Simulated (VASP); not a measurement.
**Shielding tensors and field gradients of AlHO2 (delta-AlOOH)**

What are the shielding tensors of AlHO2 (delta-AlOOH)? The cell has space group Pmn2_1. The start is a cell from a database of measured crystal structures.

Main program and level: VASP 6.6.1; LDA; plane waves and PAW (Al, O, H), in the first sound run; inputs show where later runs differ.

### Step 1. Starting point

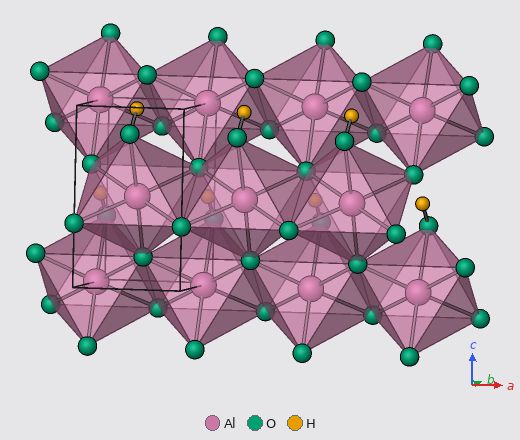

The starting structure, seen slightly off an axis (aluminium pink, oxygen teal, hydrogen orange). 3×1×1 cells are drawn. Some periodic images of atoms are drawn too.

### Step 2. Ground state

Linear response needs an insulator, so the gap is checked first.

Input file INCAR:

```
SYSTEM = AlHO2
PREC = Accurate
ENCUT = 520
EDIFF = 1E-07
NELM = 100
ISMEAR = 0
SIGMA = 0.01
LREAL = .FALSE.
ALGO = Normal
GGA = CA
NBANDS = 24
LORBIT = 11
LWAVE = .FALSE.
LCHARG = .FALSE.
KPAR = 4
```

Input file POSCAR:

```
AlHO2
1.0
    2.8320300000      0.0000000000      0.0000000000
    0.0000000000      4.2241700000      0.0000000000
    0.0000000000      0.0000000000      4.7124700000
Al O H
2 4 2
Direct
    0.5000000000      0.2749000000      0.5000000000
    0.0000000000      0.7251000000      0.0000000000
    0.5000000000      0.9992000000      0.8530000000
    0.0000000000      0.0008000000      0.3530000000
    0.5000000000      0.4987000000      0.1560000000
    0.0000000000      0.5013000000      0.6560000000
    0.5000000000      0.1998000000      0.9834000000
    0.0000000000      0.8002000000      0.4834000000
```

Input file KPOINTS:

```
Automatic mesh
0
Gamma
7 5 4
0 0 0
```

PAW data sets: Al, O and H (PBE family, release 64).

On the command line:

```
$ mpirun -np 4 vasp_std
```

Output:

```text
[banner, memory and clock lines left out]
running    4 mpi-ranks, on    1 nodes
 distrk:  each k-point on    1 cores,    4 groups
 distr:  one band on    1 cores,    1 groups

 POSCAR found type information on POSCAR AlO H
 POSCAR found :  3 types and       8 ions
|                                                                             |
|               ----> ADVICE to this user running VASP <----                  |
|                                                                             |
|     You enforced a specific xc type in the INCAR file but a different       |
|     [... a line on the potential file left out ...]
|     I HOPE YOU KNOW WHAT YOU ARE DOING!                                     |
|                                                                             |

 LDA part: xc-table for (Slater(with rela. corr.)+CA(PZ))
 , standard interpolation
 POSCAR, INCAR and KPOINTS ok, starting setup
 FFT: planning ... GRIDC
 FFT: planning ... GRID_SOFT
 FFT: planning ... GRID
 WAVECAR not read
 entering main loop
       N       E                     dE             d eps       ncg     rms          rms(c)
DAV:   1     0.130810444887E+03    0.13081E+03   -0.17074E+04  1728   0.127E+03
DAV:   2    -0.547903638615E+02   -0.18560E+03   -0.17941E+03  2240   0.273E+02
DAV:   3    -0.621174371175E+02   -0.73271E+01   -0.73067E+01  2296   0.550E+01
DAV:   4    -0.621668983530E+02   -0.49461E-01   -0.49457E-01  1904   0.526E+00
DAV:   5    -0.621674357018E+02   -0.53735E-03   -0.53732E-03  2296   0.545E-01    0.130E+01
DAV:   6    -0.575299553788E+02    0.46375E+01   -0.14539E+01  2192   0.253E+01    0.432E+00
DAV:   7    -0.574892972542E+02    0.40658E-01   -0.76439E-01  2008   0.495E+00    0.261E+00
DAV:   8    -0.574407436158E+02    0.48554E-01   -0.95453E-02  2224   0.253E+00    0.543E-01
DAV:   9    -0.574348386685E+02    0.59049E-02   -0.17127E-02  2224   0.108E+00    0.175E-01
DAV:  10    -0.574351140991E+02   -0.27543E-03   -0.21396E-03  1960   0.317E-01    0.124E-01
DAV:  11    -0.574350635313E+02    0.50568E-04   -0.43020E-04  2208   0.181E-01    0.265E-02
DAV:  12    -0.574350592120E+02    0.43193E-05   -0.40349E-05  2296   0.678E-02    0.803E-03
DAV:  13    -0.574350594763E+02   -0.26433E-06   -0.10708E-05  2024   0.226E-02    0.364E-03
DAV:  14    -0.574350592834E+02    0.19295E-06   -0.85977E-07  2176   0.912E-03    0.904E-04
DAV:  15    -0.574350592923E+02   -0.89383E-08   -0.17312E-07  1232   0.306E-03
   1 F= -.57435059E+02 E0= -.57435059E+02  d E =-.191368E-18
```

Run time: 17 s. Hardware: 4 MPI ranks of AMD EPYC 7R43, shared host; peak memory 0.58 GiB.

The logs omit lines about the potential files and the build; timing stands in the text.

Parts of OUTCAR (step 2):

```text
ion  position               nearest neighbor table
   1  0.500  0.275  0.500-   6 1.86   6 1.86   5 1.88   4 1.96   4 1.96   3 2.03   2 3.34   2 3.34
                             2 3.34   2 3.34
   2  0.000  0.725  0.000-   5 1.86   5 1.86   6 1.88   3 1.96   3 1.96   4 2.03   1 3.34   1 3.34
                             1 3.34   1 3.34
   3  0.500  0.999  0.853-   7 1.05   2 1.96   2 1.96   1 2.03
   4  0.000  0.001  0.353-   8 1.05   1 1.96   1 1.96   2 2.03
   5  0.500  0.499  0.156-   2 1.86   2 1.86   1 1.88
   6  0.000  0.501  0.656-   1 1.86   1 1.86   2 1.88
   7  0.500  0.200  0.983-   3 1.05
   8  0.000  0.800  0.483-   4 1.05

  LATTYP: Found a simple orthorhombic cell.
 ALAT       =     2.8320300000
 B/A-ratio  =     1.4915696515
 C/A-ratio  =     1.6639901413

 Subroutine GETGRP returns: Found  4 space group operations
 (whereof  2 operations were pure point group operations)

The static configuration has the point symmetry C_1h.
 The point group associated with its full space group is C_2v.

 Found     36 irreducible k-points:

   k-points           NKPTS =     36   k-points in BZ     NKDIM =     36   number of bands    NBANDS=     24

   dimension x,y,z NGX =    24 NGY =   32 NGZ =   36
   dimension x,y,z NGXF=    48 NGYF=   64 NGZF=   72

   ENCUT  =  520.0 eV  38.22 Ry    6.18 a.u.   5.27  7.85  8.76*2*pi/ulx,y,z

   NELECT =      32.0000    total number of electrons

 k-points in reciprocal lattice and weights: Automatic mesh
   0.00000000  0.00000000  0.00000000       0.007
   0.14285714  0.00000000  0.00000000       0.014
   0.28571429  0.00000000  0.00000000       0.014
   0.42857143  0.00000000  0.00000000       0.014
   0.00000000  0.20000000  0.00000000       0.014
   0.14285714  0.20000000  0.00000000       0.029
   0.28571429  0.20000000  0.00000000       0.029
   0.42857143  0.20000000  0.00000000       0.029
   0.00000000  0.40000000  0.00000000       0.014
[...]
0.28571429  0.40000000  0.50000000       0.029
   0.42857143  0.40000000  0.50000000       0.029

 average (electrostatic) potential at core
       1 -72.1430       2 -72.1430       3 -68.8346       4 -68.8346       5 -67.9234
       6 -67.9234       7 -31.3306       8 -31.3306

 E-fermi :   4.8183

 k-point     1 :       0.0000    0.0000    0.0000
  band No.  band energies     occupation
    ...
     12       3.6076      2.00000
     13       3.7278      2.00000
     14       4.1846      2.00000
     15       4.5450      2.00000
     16       4.7608      2.00000
     17      10.7444      0.00000
     18      13.6980      0.00000
     19      13.8241      0.00000
     20      15.3013      0.00000
     21      16.0770      0.00000
    ...

 k-point     2 :       0.1429    0.0000    0.0000
  band No.  band energies     occupation
    ...
     12       3.0040      2.00000
     13       3.1895      2.00000
     14       3.5400      2.00000
     15       4.4516      2.00000
     16       4.6164      2.00000
     17      11.5847      0.00000
     18      14.5275      0.00000
     19      14.6924      0.00000
     20      15.8684      0.00000
     21      16.0012      0.00000
    ...

 k-point     3 :       0.2857    0.0000    0.0000
  band No.  band energies     occupation
    ...
     12       2.2562      2.00000
     13       2.3317      2.00000
     14       2.7957      2.00000
     15       4.1465      2.00000
     16       4.1611      2.00000
     17      13.2285      0.00000
     18      15.1207      0.00000
     19      16.2479      0.00000
     20      16.2808      0.00000
     21      17.1283      0.00000
    ...

  Total       -1.1543750     -1.7759408     -1.5539146      0.0000000      0.0000000      0.0000000
  in kB      -32.8072360    -50.4720831    -44.1621182      0.0000000      0.0000000      0.0000000
  external PRESSURE =     -42.4804791 kB  Pullay stress =       0.0000000 kB

  energy-cutoff  :      520.00
  volume of cell :       56.38
      direct lattice vectors                 reciprocal lattice vectors
     2.832030000  0.000000000  0.000000000     0.353103604  0.000000000  0.000000000
     0.000000000  4.224170000  0.000000000     0.000000000  0.236732897  0.000000000
     0.000000000  0.000000000  4.712470000     0.000000000  0.000000000  0.212202942

 POSITION                                       TOTAL-FORCE (eV/Angst)
 -----------------------------------------------------------------------------------
      1.41602      1.16122      2.35623         0.000000     -0.209275     -0.124032
      0.00000      3.06295      0.00000         0.000000      0.209275     -0.124032
      1.41602      4.22079      4.01974         0.000000     -0.031415     -0.035229
      0.00000      0.00338      1.66350         0.000000      0.031415     -0.035229
      1.41602      2.10659      0.73515         0.000000     -0.199967      0.001846
      0.00000      2.11758      3.09138         0.000000      0.199967      0.001846
      1.41602      0.84399      4.63424         0.000000      0.169877      0.157415
      0.00000      3.38018      2.27801         0.000000     -0.169877      0.157415
 -----------------------------------------------------------------------------------
    total drift:                                0.000000      0.000000      0.000251

  FREE ENERGIE OF THE ION-ELECTRON SYSTEM (eV)
  ---------------------------------------------------
  free  energy   TOTEN  =       -57.4350592923 eV

  energy  without entropy=      -57.4350592923  energy(sigma->0) =      -57.43505929

 total charge
# of ion       s       p       d       tot
------------------------------------------
    1        0.305   0.397   0.000   0.702
    2        0.305   0.397   0.000   0.702
    3        1.539   3.626   0.000   5.165
    4        1.539   3.626   0.000   5.165
    5        1.534   3.614   0.000   5.148
    6        1.534   3.614   0.000   5.148
    7        0.523   0.114   0.000   0.637
    8        0.523   0.114   0.000   0.637
--------------------------------------------------
tot          7.803  15.502   0.000  23.305

[... 3 further parts left out ...]
```

The gap is read on the k-mesh alone, so it is an upper bound where the band edges lie off the mesh. The PAW data sets were made with PBE, though LDA sets exist; this is a small mismatch.

A gap read on the k-mesh alone can miss the band edges.

This step gave:

```yaml
free_energy_toten: -57.4351 eV
fermi_energy: 4.818 eV
pressure: -4.248 GPa
gap_on_the_k_mesh: 5.984 eV
least_direct_gap_on_the_k_mesh: 5.984 eV
```

The cell has a gap of 5.98 eV on this mesh and a pressure of -4.2 GPa, which holds the misfit of the given cell and coordinates with this functional, and any error of cutoff, mesh and data sets. Forces of up to 0.24 eV/Å remain in these settings, with PBE data sets under LDA.

(Part 1 of 3 ends here.)

[Lines on the potential files, build, host, timing and source positions are cut from VASP's logs without a mark.]

[Logs are printed without paths, hosts, clocks, repeated set-up lines and the standing remarks that a program may print on its own settings, such as how far it seeks lower states.]

[Hosts, paths, dates, database ids (printed as entryN), source tags and the programs' standing remarks are cut or masked in the printed files.]
